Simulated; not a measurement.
# BeGaH (singlet): from Hartree-Fock to the top rungs at distance Ga1–Be2 = 4.594 Å, cc-pVDZ

Aim: climb from Hartree-Fock through coupled cluster and multireference methods for BeGaH (singlet) at one geometry and basis, and see what each rung misses.

Program: an electronic-structure code, Gaussian basis. Level of theory: cc-pVDZ, core rule «outside noble gas», up to 15 orbitals frozen. These are calculated values, not measurements.

Plan: UHF; CCSD(T) on RHF; CCSD(T) on UHF; BCCD(T) on RHF; CISD; CCSDT(Q) on RHF; CCSDT(Q) on UHF; CASSCF and MRCISD+Q, 2 electrons in 2 orbitals; CASSCF and NEVPT2, 2 electrons in 2 orbitals; Full CI.

31 further runs of the same task are left out: 10 for a known fault of the program, 16 that didn't finish, 5 set aside as unsound or not needed.

### 1 The system

The geometry derives from a PBE0/def2-TZVP stationary point (not a proven minimum). One bond is set to the value named and the two fragments are kept rigid. No spin-orbit coupling is included. The filled d shell of Ga may be among the frozen orbitals whatever the setting's name suggests; the logs give the count.

3 atoms, charge 0, spin multiplicity 1.

Atoms are counted from 1 here; the program's logs count them from 0.

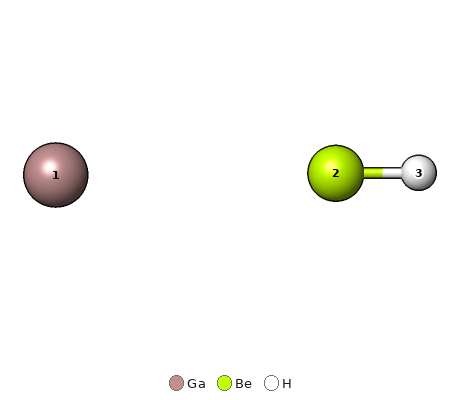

The structure; gallium pink, beryllium green, hydrogen white; atoms are numbered from 1 in the order of the file.

In the tables R marks a restricted determinant and U an unrestricted one; 'pair' is the active space of 2 electrons in 2 orbitals; energies count from the table's Hartree-Fock row.

### 2 UHF

Contents of in.yaml:

```yaml
crystal:
  periodic: [false, false, false]
  atoms:
    - {symbol: Ga, position_ang: [0.000000, 0.000000, 3.515790]}
    - {symbol: Be, position_ang: [0.000000, 0.000000, -1.078210]}
    - {symbol: H, position_ang: [0.000000, 0.000000, -2.437580]}
basis:
  gaussian: {orbitals: cc-pVDZ}
magnetization: {spin_polarized: true, initial_magnetization: 0}
hamiltonian: {xc: hf}
output: {orbitals: {seedname: orbitals}}
```

Command:

```
$ dft run in.yaml --threads 1 --pin off --events-out ev --progress --plain --max-ram 2393MiB
```

Standard output:

```text
Functional definition: HF
  name "HF"
  cite "Fock, Z. Phys. 61, 126 (1930) doi:10.1007/BF01340294"
  parent pbe
  exchange = exact_x
  correlation = 0
498 factors; integrals over basis functions are off by at most 9.1e-4 eV
mean field evaluation 1: about -52741.7196 eV, gradient 7.6e0 eV
mean field evaluation 2: about -52741.7738 eV, gradient 7.7e0 eV
mean field evaluation 4: about -52743.7155 eV, gradient 1.2e0 eV
mean field evaluation 8: about -52743.7555 eV, gradient 2.2e-3 eV
mean field evaluation 16: about -52744.9772 eV, gradient 2.6e-3 eV
mean field evaluation 32: about -52744.9907 eV, gradient 9.3e-6 eV
mean field evaluation 64: about -52744.9844 eV, gradient 1.4e-2 eV
mean field evaluation 96: about -52744.9770 eV, gradient 7.8e-2 eV
mean field evaluation 128: about -52744.9658 eV, gradient 5.3e-1 eV
mean field evaluation 160: about -52744.9845 eV, gradient 2.0e-2 eV
mean field evaluation 192: about -52735.3790 eV, gradient 8.0e0 eV
mean field -52744.99067606 eV, -1938.3426555063 hartree, gradient 4.1e-6 eV, S^2 1.012631; 6 other end points of the search recorded, 0 dependent functions left out
reference -52744.99067606 eV, -1938.3426555063 hartree; 18, 18 occupied and 28, 28 virtual orbitals, 498 factors
Total energy: -52744.99067606 eV, -1938.3426555063 hartree
```

It took 2.5 s on 1 thread of Arm Neoverse V1, shared host.

From the report: ⟨S²⟩ of the determinant 1.013 (pure singlet: 0.00). The determinant is far from a pure spin state, so its energy mixes those of several spin states (harmless only where they are near-degenerate, as at dissociation).

The unrestricted solution breaks the spin symmetry, so the restricted determinant is unstable here.

### 3 CCSD(T) on RHF

in.yaml, as its differences from that of step 2:

```diff
@@ -8,4 +8,3 @@
   gaussian: {orbitals: cc-pVDZ}
-magnetization: {spin_polarized: true, initial_magnetization: 0}
-hamiltonian: {xc: hf}
-output: {orbitals: {seedname: orbitals}}
+magnetization: {spin_polarized: false}
+correlation: {method: ccsd_t, electrons: outside_noble_gas}
```

The command is unchanged.

Standard output, cut to the lines that bear on the results:

```text
Functional definition: HF
  name "HF"
  cite "Fock, Z. Phys. 61, 126 (1930) doi:10.1007/BF01340294"
  parent pbe
[...]
498 factors; integrals over basis functions are off by at most 9.1e-4 eV
[...]
mean field -52743.75546067 eV, -1938.2972621783 hartree, gradient 8.1e-7 eV, S^2 0.000000; 1 other end points of the search recorded, 0 dependent functions left out; unrestricted orbitals would lower it
[...]
unrestricted determinant -52744.99067606 eV, -1938.3426555063 hartree, S^2 1.0126
15 core orbitals not correlated: weight in the atoms' cores, before any rotation towards them, 1.000 or more for the frozen orbitals, at most 0.000 for the correlated occupied ones
reference -52743.75546067 eV, -1938.2972621783 hartree; 3, 3 occupied and 28, 28 virtual orbitals, 498 factors
second order -2.32629755 eV of doubles, -0.00000000 eV of singles
cycle   1  -2.86220039 eV  change   -6.4e-1 eV  update   1.2e-1
[...]
cycle  14  -3.45400738 eV  change    1.2e-6 eV  update   2.2e-6
perturbative correction -0.18856318 eV, -0.0069295692 hartree
WARN: these amplitudes may be one of several solutions (largest doubles amplitude 0.45, level shift 0.61 eV)
Total energy: -52747.39803124 eV, -1938.4311241775 hartree
```

Wall time 3.2 s (1 thread of Arm Neoverse V1, shared host).

From the report: correlation -3.6426 eV; T1 0.062; largest double amplitude 0.45. The report flags that the cluster equations may have other roots.

### 4 CCSD(T) on UHF

in.yaml, as its differences from that of step 3:

```diff
@@ -8,3 +8,3 @@
   gaussian: {orbitals: cc-pVDZ}
-magnetization: {spin_polarized: false}
+magnetization: {spin_polarized: true, initial_magnetization: 0}
 correlation: {method: ccsd_t, electrons: outside_noble_gas}
```

The command is unchanged.

Standard output, cut to the lines that bear on the results:

```text
Functional definition: HF
  name "HF"
  cite "Fock, Z. Phys. 61, 126 (1930) doi:10.1007/BF01340294"
  parent pbe
[...]
498 factors; integrals over basis functions are off by at most 9.1e-4 eV
[...]
mean field -52744.99067606 eV, -1938.3426555063 hartree, gradient 1.3e-6 eV, S^2 1.012631; 20 other end points of the search recorded, 0 dependent functions left out
determinant -52744.99067606 eV, -1938.3426555063 hartree, with singles and doubles -52747.22807074 eV, -1938.4248782444 hartree
determinant -52744.97724660 eV, -1938.3421619830 hartree, with singles and doubles -52747.26635256 eV, -1938.4262850755 hartree
determinant -52743.75546067 eV, -1938.2972621783 hartree, with singles and doubles -52747.21498449 eV, -1938.4243973337 hartree
determinant -52742.51755259 eV, -1938.2517698953 hartree, with singles and doubles -52744.86313980 eV, -1938.3379686354 hartree
[...]
determinant -52741.89794409 eV, -1938.2289997027 hartree, with singles and doubles -52745.32006785 eV, -1938.3547604314 hartree
determinant -52744.99067606 eV, -1938.3426555063 hartree, with singles and doubles -52747.22917782 eV, -1938.4249189288 hartree
determinant -52744.97724660 eV, -1938.3421619830 hartree, with singles and doubles -52747.28320131 eV, -1938.4269042554 hartree
determinant -52743.75546067 eV, -1938.2972621783 hartree, with singles and doubles -52747.20946898 eV, -1938.4241946422 hartree
15 core orbitals not correlated: weight in the atoms' cores, before any rotation towards them, 1.000 or more for the frozen orbitals, at most 0.000 for the correlated occupied ones
reference -52744.97724660 eV, -1938.3421619830 hartree; 3, 3 occupied and 28, 28 virtual orbitals, 498 factors
second order -1.57264236 eV of doubles, -0.00000000 eV of singles
cycle   1  -2.30595823 eV  change   -3.5e-6 eV  update   3.7e-6
perturbative correction -0.04300164 eV, -0.0015802810 hartree
Total energy: -52747.32620647 eV, -1938.4284846659 hartree
```

It took 11 s on 1 thread of Arm Neoverse V1, shared host.

From the report: ⟨S²⟩ of the determinant 0.941 (pure singlet: 0.00); correlation -2.3490 eV; T1 0.036; largest double amplitude 0.16. The determinant is far from a pure spin state, so its energy mixes those of several spin states (harmless only where they are near-degenerate, as at dissociation).

### 5 BCCD(T) on RHF

in.yaml, as its differences from that of step 4:

```diff
@@ -8,3 +8,3 @@
   gaussian: {orbitals: cc-pVDZ}
-magnetization: {spin_polarized: true, initial_magnetization: 0}
-correlation: {method: ccsd_t, electrons: outside_noble_gas}
+magnetization: {spin_polarized: false}
+correlation: {method: bccd_t, electrons: outside_noble_gas}
```

Launched as before.

Standard output, cut to the lines that bear on the results:

```text
Functional definition: HF
  name "HF"
  cite "Fock, Z. Phys. 61, 126 (1930) doi:10.1007/BF01340294"
  parent pbe
[...]
498 factors; integrals over basis functions are off by at most 9.1e-4 eV
[...]
mean field -52743.75546067 eV, -1938.2972621783 hartree, gradient 8.1e-7 eV, S^2 0.000000; 1 other end points of the search recorded, 0 dependent functions left out; unrestricted orbitals would lower it
[...]
unrestricted determinant -52744.99067606 eV, -1938.3426555063 hartree, S^2 1.0126
15 core orbitals not correlated: weight in the atoms' cores, before any rotation towards them, 1.000 or more for the frozen orbitals, at most 0.000 for the correlated occupied ones
reference -52743.75546067 eV, -1938.2972621783 hartree; 3, 3 occupied and 28, 28 virtual orbitals, 498 factors
second order -2.32629755 eV of doubles, -0.00000000 eV of singles
cycle   1  -2.88895526 eV  change   -6.6e-1 eV  update   1.2e-1
[...]
cycle  14  -3.44841343 eV  change   -3.0e-6 eV  update   2.5e-6
perturbative correction -0.18511131 eV, -0.0068027153 hartree
WARN: these amplitudes may be one of several solutions (largest doubles amplitude 0.45, level shift 0.61 eV)
Total energy: -52747.38898542 eV, -1938.4307917498 hartree
```

It took 3.4 s on 1 thread of Arm Neoverse V1, shared host.

From the report: correlation -3.6335 eV; largest double amplitude 0.45. The report flags that the cluster equations may have other roots.

### 6 CISD

in.yaml, as its differences from that of step 5:

```diff
@@ -8,3 +8,2 @@
   gaussian: {orbitals: cc-pVDZ}
-magnetization: {spin_polarized: false}
-correlation: {method: bccd_t, electrons: outside_noble_gas}
+correlation: {active_space: {ras: {orbitals: [3, 0, 28], electrons: 6, max_holes: 2, max_particles: 2}, fixed_orbitals: true}}
```

Same command.

Standard output:

```text
Functional definition: HF
  name "HF"
  cite "Fock, Z. Phys. 61, 126 (1930) doi:10.1007/BF01340294"
  parent pbe
  exchange = exact_x
  correlation = 0
498 factors; integrals over basis functions are off by at most 9.1e-4 eV
mean field evaluation 1: about -52741.7196 eV, gradient 1.1e1 eV
mean field evaluation 2: about -52741.7738 eV, gradient 1.1e1 eV
mean field evaluation 4: about -52743.7155 eV, gradient 1.7e0 eV
mean field evaluation 8: about -52743.7555 eV, gradient 8.0e-4 eV
mean field evaluation 16: about -52741.2268 eV, gradient 2.3e0 eV
mean field -52743.75546067 eV, -1938.2972621783 hartree, gradient 8.1e-7 eV, S^2 0.000000; 1 other end points of the search recorded, 0 dependent functions left out
reference -52743.75546067 eV, -1938.2972621783 hartree; 18, 18 occupied and 28, 28 virtual orbitals, 498 factors
state -52746.86004467 eV, -1938.4113535356 hartree
Total energy: -52746.86004467 eV, -1938.4113535356 hartree
```

Wall time 1 s (1 thread of Arm Neoverse V1, shared host).

From the report: 2,941 determinants.

### 7 CCSDT(Q) on RHF

in.yaml, as its differences from that of step 6:

```diff
@@ -8,2 +8,3 @@
   gaussian: {orbitals: cc-pVDZ}
-correlation: {active_space: {ras: {orbitals: [3, 0, 28], electrons: 6, max_holes: 2, max_particles: 2}, fixed_orbitals: true}}
+magnetization: {spin_polarized: false}
+correlation: {method: ccsdt_q, electrons: outside_noble_gas}
```

Launched as before.

Standard output, cut to the lines that bear on the results:

```text
Functional definition: HF
  name "HF"
  cite "Fock, Z. Phys. 61, 126 (1930) doi:10.1007/BF01340294"
  parent pbe
[...]
839 factors; integrals over basis functions are off by at most 2.4e-7 eV
[...]
mean field -52743.75547765 eV, -1938.2972628020 hartree, gradient 2.1e-6 eV, S^2 0.000000; 1 other end points of the search recorded, 0 dependent functions left out; unrestricted orbitals would lower it
[...]
unrestricted determinant -52744.99072899 eV, -1938.3426574515 hartree, S^2 1.0126
15 core orbitals not correlated: weight in the atoms' cores, before any rotation towards them, 1.000 or more for the frozen orbitals, at most 0.000 for the correlated occupied ones
reference -52743.75547765 eV, -1938.2972628020 hartree; 3, 3 occupied and 28, 28 virtual orbitals, 839 factors
second order -2.32634910 eV of doubles, -0.00000000 eV of singles
cycle   1  -2.86222544 eV  change   -6.4e-1 eV  update   1.3e-1
[...]
cycle  18  -3.67118989 eV  change    1.4e-7 eV  update   6.7e-7
perturbative correction -0.01017271 eV, -0.0003738404 hartree
WARN: these amplitudes may be one of several solutions (largest doubles amplitude 0.53, level shift 0.61 eV)
Total energy: -52747.43684026 eV, -1938.4325503825 hartree
```

Wall time 5.5 s (1 thread of Arm Neoverse V1, shared host).

From the report: correlation -3.6814 eV; T1 0.068; largest double amplitude 0.53. The report flags that the cluster equations may have other roots.

(Continued in part 2 of 2.)
